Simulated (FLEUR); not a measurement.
## EuO: largest sphere moment, antiferro q=(0,1/2,1/2) +- against volume factor, fitted and tested on a withheld row

System: EuO, 1 Eu and 1 O in the cell, space group Fm-3m. From the study “How the volume moves the moments of EuO”.

Method: LDA (VWN) with U = 6 eV on Eu f; all-electron FLAPW, Dirac cores, scalar-relativistic bands (FLEUR MaX-R8.1). Settings shared by all rows: kmax 3.66 1/bohr, hist occupations, smearing width 0.05 eV. The opposed order is one of several, taken for its small cell; another can lie lower, so the scan does not name the ground state. Atoms were not relaxed at any point.

The table, with one value held back:

```
volume factor  largest sphere moment, antiferro q=(0,1/2,1/2) +- (μB)
         0.88                                                 6.87137
         0.91                                                 6.88526
         0.94                                                 6.89609
         0.97                                                 6.90470
            1                                                 6.91190
         1.03                                                       ?
         1.06                                                 6.92351
         1.09                                                 6.92825
         1.12                                                 6.93242
```

**Question.** Fit the rows given and predict the largest sphere moment, antiferro q=(0,1/2,1/2) +- at volume factor = 1.03.

**Law.** No simple law fixes this dependence; over a few percent of strain it is smooth while the state stays the same, so an empirical parabola in s = factor − 1 is fitted. In symbols, y = c0 + c1 s + c2 s², with largest sphere moment, antiferro q=(0,1/2,1/2) +- in μB.

**Fit.** Least squares on 8 rows gives c0 = 6.91239, c1 = 0.245792 and c2 = -0.720267.

```
volume factor      s  computed       fit  computed − fit
         0.88  -0.12   6.87137  6.872523       -0.001153
         0.91  -0.09   6.88526  6.884435        0.000825
         0.94  -0.06   6.89609  6.895050        0.001040
         0.97  -0.03   6.90470  6.904368        0.000332
            1      0   6.91190  6.912390       -0.000490
         1.06   0.06   6.92351  6.924545       -0.001035
         1.09   0.09   6.92825  6.928677       -0.000427
         1.12   0.12   6.93242  6.931513        0.000907
```

At s = 0 the slope is 0.00246 μB for each percent of the factor.

**Prediction.** At volume factor = 1.03, s = 0.03, so the law predicts 6.919116 μB. The computed value is 6.91811 μB, 0.001006 below the prediction (under 0.1 % of it). The row lies between fitted rows, so this is an interpolation. The miss is about equal to the rms residual of the fit, 0.000831.

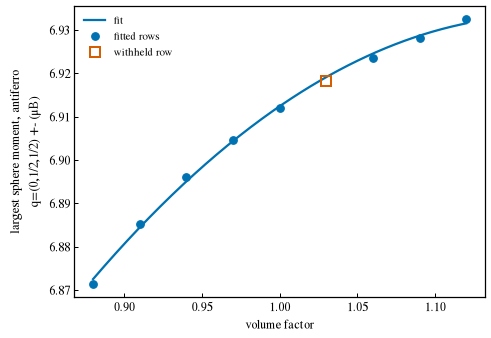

The rows, the fitted law and the withheld row.

Wall times in the study that this comes from, which may hold more runs than are used here (FLEUR, SCF, LDA+U, LAPW, spin-polarised, EuO), all on 4 MPI ranks of Arm Neoverse V2, shared host:

| atoms | k-mesh | runs | wall time |
| --- | --- | --- | --- |
| 2 | 8×8×8 | 9 | 7.5 to 9.1 s each |
| 4 | 8×4×8 | 9 | 55 to 68 s each |

[Logs and program files are shortened in this print: banners, set-up blocks, solver, clock and traceback lines can be left out without a mark of their own.]

[Logs are printed without paths, hosts, clocks, repeated set-up lines and the standing remarks that a program may print on its own settings, such as how far it seeks lower states.]

[Hosts, paths, dates, database ids (printed as entryN), source tags and the programs' standing remarks are cut or masked in the printed files.]

[Where a cell is said to come from a database of computed structures, the database is the Materials Project.]
